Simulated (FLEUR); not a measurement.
# Magnetic state of ErS from several starts, part 3 of 3

Does ErS prefer parallel or opposed moments?

FLEUR MaX-R8.1; PBEsol with U = 7.5 eV on Er f; all-electron FLAPW, Dirac cores, scalar-relativistic bands.

So far. Step 4 (Start 3: antiferro q=(0,1/2,1/2) +-): It lies 0.370 meV a seeded atom under the first start, and its largest moment is 2.91 μB against 2.86 μB. Step 5 (An attempt with other settings): valenceElectrons must match the valence configurations of all atoms.

### 7. Spin–orbit coupling, moments along [001]

Level of this step: PBEsol with U = 7.5 eV on Er f; all-electron FLAPW, Dirac cores, scalar-relativistic bands with spin-orbit coupling (FLEUR).

Spin–orbit coupling ties the spins to the lattice and lets orbital moments form.

A new self-consistent run of the start antiferro q=(0,1/2,1/2) +-, with the moments along z. Here n_mmp_mat seeds f states of whole m by Hund's three rules.

File inp.xml:

```
<?xml version="1.0" encoding="UTF-8" standalone="no"?>
<fleurInput fleurInputVersion="0.39">
   <comment>
      ErS
   </comment>
   <calculationSetup>
      <cutoffs Kmax="3.79" Gmax="11.4" GmaxXC="11.4" numbands="136"/>
      <scfLoop itmax="130" minDistance="0.0001" maxIterBroyd="15" imix="Anderson" alpha="0.05" precondParam="0.0" spinf="2.0" sdNocoIR="T"/>
      <coreElectrons ctail="T" frcor="F" kcrel="0" coretail_lmax="0"/>
      <xcFunctional name="PBEs" relativisticCorrections="F"/>
      <magnetism jspins="2"/>
      <soc l_soc="T" theta="0.0" phi="0.0" spav="F"/>
      <expertModes spex="0" secvar="F"/>
      <geometryOptimization l_f="F" forcealpha="1.0" forcemix="BFGS" epsdisp="0.00001" epsforce="0.00001"/>
      <ldaU l_linMix="F" mixParam="0.05" spinf="1.0"/>
   </calculationSetup>
   <cell>
      <bzIntegration valenceElectrons="56.0" mode="hist" fermiSmearingEnergy="0.00110248">
         <kPointListSelection listName="default-1"/>
         <xi:include xmlns:xi="http://www.w3.org/2001/XInclude" href="kpts.xml"> </xi:include>
      </bzIntegration>
      <xi:include xmlns:xi="http://www.w3.org/2001/XInclude" href="sym.xml"> </xi:include>
      <bulkLattice scale="1.0">
         <bravaisMatrix>
            <row-1>    0.0000000000000000     5.1419447850365998     5.1419447850365998</row-1>
            <row-2>   10.2838895700731996     0.0000000000000000    10.2838895700731996</row-2>
            <row-3>   10.2838895700731996     5.1419447850365998     5.1419447850365998</row-3>
         </bravaisMatrix>
      </bulkLattice>
   </cell>
   <atomSpecies>
      <species name="Erbium (Er3.000" element="Er" atomicNumber="68">
         <mtSphere radius="2.8" gridPoints="925" logIncrement="0.014"/>
         <atomicCutoffs lmax="10" lnonsphr="8"/>
         <electronConfig flipSpins="F">
            <coreConfig>(1s1/2) (2s1/2) (2p1/2) (2p3/2) (3s1/2) (3p1/2) (3p3/2) (4s1/2) (3d3/2) (3d5/2) (4p1/2) (4p3/2) (4d3/2) (4d5/2)</coreConfig>
            <valenceConfig>(5s1/2) (5p1/2) (5p3/2) (6s1/2) (4f5/2) (4f7/2)</valenceConfig>
            <stateOccupation state="(4f5/2)" spinUp="3.0" spinDown="2.1428571428571"/>
            <stateOccupation state="(4f7/2)" spinUp="4.0" spinDown="2.8571428571429"/>
         </electronConfig>
         <energyParameters s="6" p="6" d="5" f="4"/>
         <ldaU l="3" U="7.5" J="0.0" l_amf="F"/>
         <lo type="SCLO" l="0" n="5" eDeriv="0"/>
         <lo type="SCLO" l="1" n="5" eDeriv="0"/>
      </species>
      <species name="Erbium (Er-3.000" element="Er" atomicNumber="68">
         <mtSphere radius="2.8" gridPoints="925" logIncrement="0.014"/>
         <atomicCutoffs lmax="10" lnonsphr="8"/>
         <electronConfig flipSpins="F">
            <coreConfig>(1s1/2) (2s1/2) (2p1/2) (2p3/2) (3s1/2) (3p1/2) (3p3/2) (4s1/2) (3d3/2) (3d5/2) (4p1/2) (4p3/2) (4d3/2) (4d5/2)</coreConfig>
            <valenceConfig>(5s1/2) (5p1/2) (5p3/2) (6s1/2) (4f5/2) (4f7/2)</valenceConfig>
            <stateOccupation state="(4f5/2)" spinUp="2.1428571428571" spinDown="3.0"/>
            <stateOccupation state="(4f7/2)" spinUp="2.8571428571429" spinDown="4.0"/>
         </electronConfig>
         <energyParameters s="6" p="6" d="5" f="4"/>
         <ldaU l="3" U="7.5" J="0.0" l_amf="F"/>
         <lo type="SCLO" l="0" n="5" eDeriv="0"/>
         <lo type="SCLO" l="1" n="5" eDeriv="0"/>
      </species>
      <species name="Sulfur (S)" element="S" atomicNumber="16">
         <mtSphere radius="1.98" gridPoints="655" logIncrement="0.018"/>
         <atomicCutoffs lmax="8" lnonsphr="6"/>
         <electronConfig flipSpins="F">
            <coreConfig>(1s1/2) (2s1/2) (2p1/2) (2p3/2)</coreConfig>
            <valenceConfig>(3s1/2) (3p1/2) (3p3/2)</valenceConfig>
            <stateOccupation state="(3p1/2)" spinUp="0.666667" spinDown="0.666667"/>
            <stateOccupation state="(3p3/2)" spinUp="1.333333" spinDown="1.333333"/>
         </electronConfig>
         <energyParameters s="3" p="3" d="3" f="4"/>
      </species>
   </atomSpecies>
   <atomGroups>
      <atomGroup species="Erbium (Er3.000">
         <relPos label="                   1">.0000000000 .0000000000 .0000000000</relPos>
         <force calculate="T" relaxXYZ="TTT"/>
      </atomGroup>
      <atomGroup species="Erbium (Er-3.000">
         <relPos label="                   2">.0000000000 1.000/2.000 .0000000000</relPos>
         <force calculate="T" relaxXYZ="TTT"/>
      </atomGroup>
      <atomGroup species="Sulfur (S)">
         <relPos label="                   3">1.000/2.000 .0000000000 1.000/2.000</relPos>
         <force calculate="T" relaxXYZ="TTT"/>
      </atomGroup>
      <atomGroup species="Sulfur (S)">
         <relPos label="                   4">1.000/2.000 1.000/2.000 1.000/2.000</relPos>
         <force calculate="T" relaxXYZ="TTT"/>
      </atomGroup>
   </atomGroups>
   <output dos="F" band="F" slice="F">
      <bandDOS minEnergy="-.5*Htr" maxEnergy="0.5*Htr" sigma="0.015" storeEVData="T"/>
      <plotting iplot="0" polar="F">
         <plot TwoD="T" vec1="  1.0  0.0  0.0" vec2="  0.0  1.0  0.0" vec3="  0.0  0.0  1.0" zero="  0.0  0.0  0.0" file="plot"/>
      </plotting>
      <moessbauerParams electricFieldGradient="F" isomerShift="F" coreHyperfine="F" valenceHyperfine="F"/>
   </output>
</fleurInput>
```

File crystal.txt:

```
ErS
&input film=F cartesian=F /
0.00000000000  2.72100000000  2.72100000000
5.44200000000  0.00000000000  5.44200000000
5.44200000000  2.72100000000  2.72100000000
1.8897261246
1.0 1.0 1.0

4
68 0.00000000000  0.00000000000  0.00000000000 : 3.000
68 0.00000000000  0.50000000000  0.00000000000 : -3.000
16 0.50000000000  0.00000000000  0.50000000000
16 0.50000000000  0.50000000000  0.50000000000

&soc 0.0000000 0.0000000 /
&kpt div1=8 div2=4 div3=8 gamma=T /
```

On the command line:

```bash
OMP_NUM_THREADS=1 inpgen -f crystal.txt > inpgen.log  # inp.xml is then edited as shown
OMP_NUM_THREADS=1 mpirun -n 4 fleur_MPI > fleur.log
```

Log:

```text
[banner, memory and clock lines left out]
Welcome to FLEUR        (www.flapw.de)
      MaX-Release 8.1          (www.max-centre.eu)

 ========== k-point set info ==========
 Selected k-point list: default-1
 k-point list type: mesh
 8 x 4 x 8
 Number of k points: 132

 [... set-up left out ...]
 Iteration:     1   Distance:      37.64566284 me/bohr^3
 Iteration:     2   Distance:      32.30416114 me/bohr^3
 Iteration:     3   Distance:      28.65522182 me/bohr^3
 Iteration:     4   Distance:      52.10536244 me/bohr^3
 Iteration:     5   Distance:      45.74274501 me/bohr^3
 Iteration:     6   Distance:      44.10356512 me/bohr^3
 Iteration:     7   Distance:      27.93652497 me/bohr^3
 Iteration:     8   Distance:      10.86604571 me/bohr^3
[... lines left out ...]
[... 21 iterations left out ...]
[... lines left out ...]
 Iteration:    36   Distance:       0.42077048 me/bohr^3
 Iteration:    37   Distance:       0.42916607 me/bohr^3
 Iteration:    38   Distance:       0.33656667 me/bohr^3
 Iteration:    39   Distance:       0.20132889 me/bohr^3
 Iteration:    40   Distance:       0.24270717 me/bohr^3
 Iteration:    41   Distance:       0.31125015 me/bohr^3

--- out.xml (last complete iteration) ---
<iteration numberForCurrentRun="   41" overallNumber="   41">
         [... left out ...]
         <bandgap value="0.0000007489" units="eV"/>
         <sumValenceSingleParticleEnergies value="-8.1945579348" units="Htr"/>
         <FermiEnergy value="0.3828511747" units="Htr"/>
         [... left out ...]
         <magneticMomentsInMTSpheres units="muBohr">
            <globalMagMoment atomType="1" vec="0.00000   0.00000   2.89190"/>
            <globalMagMoment atomType="2" vec="0.00000   0.00000  -2.88647"/>
            <globalMagMoment atomType="3" vec="0.00000   0.00000   0.00234"/>
            <globalMagMoment atomType="4" vec="0.00000   0.00000  -0.00229"/>
         </magneticMomentsInMTSpheres>
         <orbitalMomentsInMTSpheres units="muBohr">
            <globalMagMoment atomType="1" vec="0.00001  -0.00001   5.66005"/>
            <globalMagMoment atomType="2" vec="-0.00001   0.00001  -5.64771"/>
            <globalMagMoment atomType="3" vec="0.00000   0.00000  -0.00048"/>
            <globalMagMoment atomType="4" vec="0.00000   0.00000   0.00049"/>
         </orbitalMomentsInMTSpheres>
         [... left out ...]
         <totalEnergy value="   -26988.5631166786" units="Htr">
            <sumOfEigenvalues value="   -16496.8298428011">
               <coreElectrons value="-16488.6352848663"/>
               <valenceElectrons value="-8.1945579348"/>
            </sumOfEigenvalues>
         [... left out ...]
            <freeEnergy value="-26988.5637437929"/>
            <extrapolationTo0K value="-26988.5634302357"/>
         </totalEnergy>
         [... left out ...]
         <ldaUDensityMatrixConvergence>
            <distance spin="1" distance="0.017832"/>
            <distance spin="2" distance="0.011493"/>
         </ldaUDensityMatrixConvergence>
         <densityConvergence units="me/bohr^3">
            <chargeDensity spin="1" distance="0.2747275523"/>
            <chargeDensity spin="2" distance="0.1095332574"/>
            <overallChargeDensity distance="0.3112501458"/>
            <spinDensity distance="0.2794080737"/>
         </densityConvergence>
      </iteration>
```

The job ended after 14 min (4 MPI ranks of Intel Xeon 6975P-C (Granite Rapids), shared host; peak memory 1.2 GiB).

The run was cut off at its time limit.

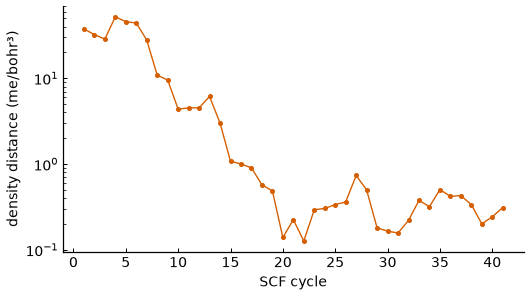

Distance of input and output densities by cycle.

After 41 cycles the density distance stands at 0.31 me/bohr³, above the threshold of 0.0001.

### 8. Results

| Property | Result |
| --- | --- |
| lowest state found | antiferromagnetic (typed antiferro q=(0,1/2,1/2) +-) |
| largest site spin moment | 2.91 μB |
| next finished state | ferromagnetic, 0.370 meV a seeded atom higher |

The lowest state found is antiferromagnetic, reached from the start antiferro q=(0,1/2,1/2) +-, with moments up to 2.91 μB. The two lowest states lie so close that the mesh, the functional or spin–orbit coupling could swap them. 1 start gave no converged result and is missing from the ranking; a lower order may hide there. The self-consistent run with spin–orbit coupling gave no result. This is the lowest of 2 finished starts, no proof of the ground state. Open f shells have many stationary orbital fillings, so the state need not be the lowest, and spin-only moments miss the orbital part.

[Logs and program files are shortened in this print: banners, set-up blocks, solver, clock and traceback lines can be left out without a mark of their own.]

[Logs are printed without paths, hosts, clocks, repeated set-up lines and the standing remarks that a program may print on its own settings, such as how far it seeks lower states.]

[Hosts, paths, dates, database ids (printed as entryN), source tags and the programs' standing remarks are cut or masked in the printed files.]

[Where a cell is said to come from a database of computed structures, the database is the Materials Project.]
